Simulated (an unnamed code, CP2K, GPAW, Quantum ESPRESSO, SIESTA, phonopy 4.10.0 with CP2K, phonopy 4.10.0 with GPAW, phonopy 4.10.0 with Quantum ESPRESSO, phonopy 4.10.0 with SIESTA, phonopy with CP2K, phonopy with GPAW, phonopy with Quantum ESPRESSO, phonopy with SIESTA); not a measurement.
# Zr (Zirconium): modes at Γ in several programs

Aim: the zone-centre modes of Zr (Zirconium) from the forces on displaced atoms, in more than one program.

Main program and level: unnamed code; DFT PBE, scalar-relativistic, plane waves, PAW (first level).

**1. Set-up**

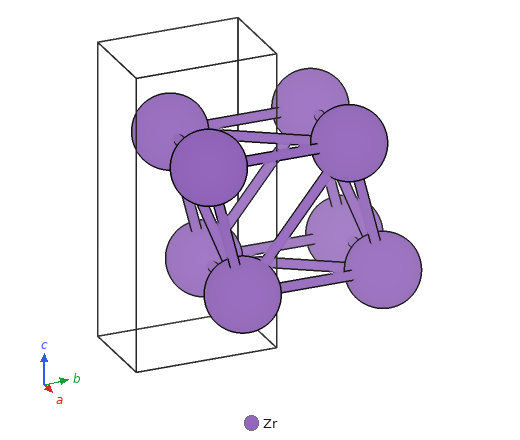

The cell as given, slightly off an axis (zirconium purple). 2×2×1 cells are drawn.

As a file:

```cif
data_structure
_symmetry_space_group_name_H-M 'P6_3/mmc'
_symmetry_Int_Tables_number 194
_cell_length_a 3.2320
_cell_length_b 3.2320
_cell_length_c 5.1470
_cell_angle_alpha 90.000
_cell_angle_beta 90.000
_cell_angle_gamma 120.000
_cell_volume 46.56
loop_
_atom_site_label
_atom_site_type_symbol
_atom_site_symmetry_multiplicity
_atom_site_Wyckoff_symbol
_atom_site_fract_x
_atom_site_fract_y
_atom_site_fract_z
_atom_site_occupancy
Zr1 Zr 2 c 0.33333 0.66667 0.25000 1
```

**2. A first look**

A cheap run with smearing and empty bands tells whether the crystal has a gap, which sets the smearing width and the k meshes later on.

File input.yaml:

```yaml
crystal:
  lattice:
    - [3.232, 0.0, 0.0]
    - [-1.616, 2.79899411, 0.0]
    - [0.0, 0.0, 5.147]
  atoms:
    - { symbol: Zr, position: [0.33333333, 0.66666667, 0.25] }
    - { symbol: Zr, position: [0.66666667, 0.33333333, 0.75] }
kpoints:
  mp_grid: { grid: [6, 6, 4] }
hamiltonian:
  xc: pbe
scf:
  occupations: { method: gaussian, width: 0.1 }
output:
  forces: true
  stress: true
  eigenvalues: true
```

Run with:

```console
> dft run input.yaml --threads 4 --pin off --max-ram 9216MiB --backend cpu --events-out ev --progress --plain --runs-dir out
```

The runs that follow: relaxing the cell and atoms; tight relaxation; reference phonons by linear response; the level's own cell, Quantum ESPRESSO PBE; forces on displaced atoms, Quantum ESPRESSO PBE (own cell); from forces to phonons, Quantum ESPRESSO PBE (own cell); the two compared: unnamed-code PBE and Quantum ESPRESSO PBE GBRV ultrasoft 40 (own cell); forces on displaced atoms, GPAW PBE; force constants by phonopy, GPAW PBE; the two compared: unnamed-code PBE and GPAW PBE 500; forces on displaced atoms, SIESTA PBE DZP; from forces to phonons, SIESTA PBE DZP; side by side: unnamed-code PBE and SIESTA PBE DZP; forces on displaced atoms, CP2K GFN1-xTB; force constants by phonopy, CP2K GFN1-xTB; side by side: unnamed-code PBE and CP2K GFN1-xTB; all levels side by side. Settings of the main run: cutoff 420 eV, 15×15×8 k-mesh, Fermi-Dirac occupations, smearing width 0.1 eV.

Q: Predict the highest and lowest optical mode, unnamed-code PBE.

With unnamed-code PBE the optical modes of Zr (Zirconium) at the zone centre run from 71 to 155 cm⁻¹, so it is stable at Γ. In the first level's cell, GPAW PBE 500 misses unnamed-code PBE by 0.39 %, and CP2K GFN1-xTB, the farthest, misses it by 45 % of its highest frequency (root mean square). Each in its own relaxed cell, Quantum ESPRESSO PBE GBRV ultrasoft 40 misses unnamed-code PBE by 0.18 % of its highest frequency (root mean square).

| Item | Value |
| --- | --- |
| volume per atom | 23.4 Å³ |
| highest and lowest optical mode, unnamed-code PBE | 155 and 71 cm⁻¹ |
| highest and lowest optical mode, Quantum ESPRESSO PBE GBRV ultrasoft 40 (own cell) | 154 and 70 cm⁻¹ |
| highest and lowest optical mode, GPAW PBE 500 | 154 and 71 cm⁻¹ |
| highest and lowest optical mode, SIESTA PBE DZP | 167 and 74 cm⁻¹ |
| highest and lowest optical mode, CP2K GFN1-xTB | 260 and 113 cm⁻¹ |
| highest optical zone-centre mode (no LO-TO term) (first level) | 154.7 cm⁻¹ |

Of the further levels Quantum ESPRESSO PBE GBRV ultrasoft 40 (own cell) and GPAW PBE 500 stand closest, 0.34 % apart by the same measure. Where modes are paired by rank, a crossing of modes can hide larger changes than these shares show. No row of the table has an imaginary mode at the zone centre; other wavevectors were not solved. Fitted and semiempirical models are trusted only near the systems that they were fitted to. These are harmonic frequencies at zero temperature: anharmonic shifts and linewidths and thermal expansion are left out. In a metal the frequencies hang on the k mesh and the smearing, most of all near Kohn anomalies. The electrons are smeared by 0.0999611 and 0.1 eV in the forces, which acts like an electron temperature; in a metal or semimetal, modes can move by several per cent with it and with the k mesh.

Wall times in the study that this comes from, which may hold more runs than are used here (Zr, 2 atoms), on shared hosts:

| program | run | level | k-mesh | cutoff | basis | supercell | hardware | runs | wall time |
| --- | --- | --- | --- | --- | --- | --- | --- | --- | --- |
| unnamed code | SCF | PBE | 6×6×4 | 420 eV | – | – | 4 threads of Intel Xeon Platinum 8488C (Sapphire Rapids) | 1 | 0.32 s |
| unnamed code | cell relaxation | PBE | 15×15×8 | 420 eV | – | – | 4 threads of Intel Xeon Platinum 8488C (Sapphire Rapids) | 2 | 3.5 to 4.1 s each |
| unnamed code | DFPT phonons | PBE | 15×15×8 | 420 eV | – | – | 4 threads of Intel Xeon Platinum 8488C (Sapphire Rapids) | 1 | 13 s |

[Host names and launcher messages were left out of these logs when they were recorded.]

[Logs are printed without paths, hosts, clocks, repeated set-up lines and the standing remarks that a program may print on its own settings, such as how far it seeks lower states.]

[Hosts, paths, dates, database ids (printed as entryN), source tags and the programs' standing remarks are cut or masked in the printed files.]

[This study's Quantum ESPRESSO runs used version 7.5.]
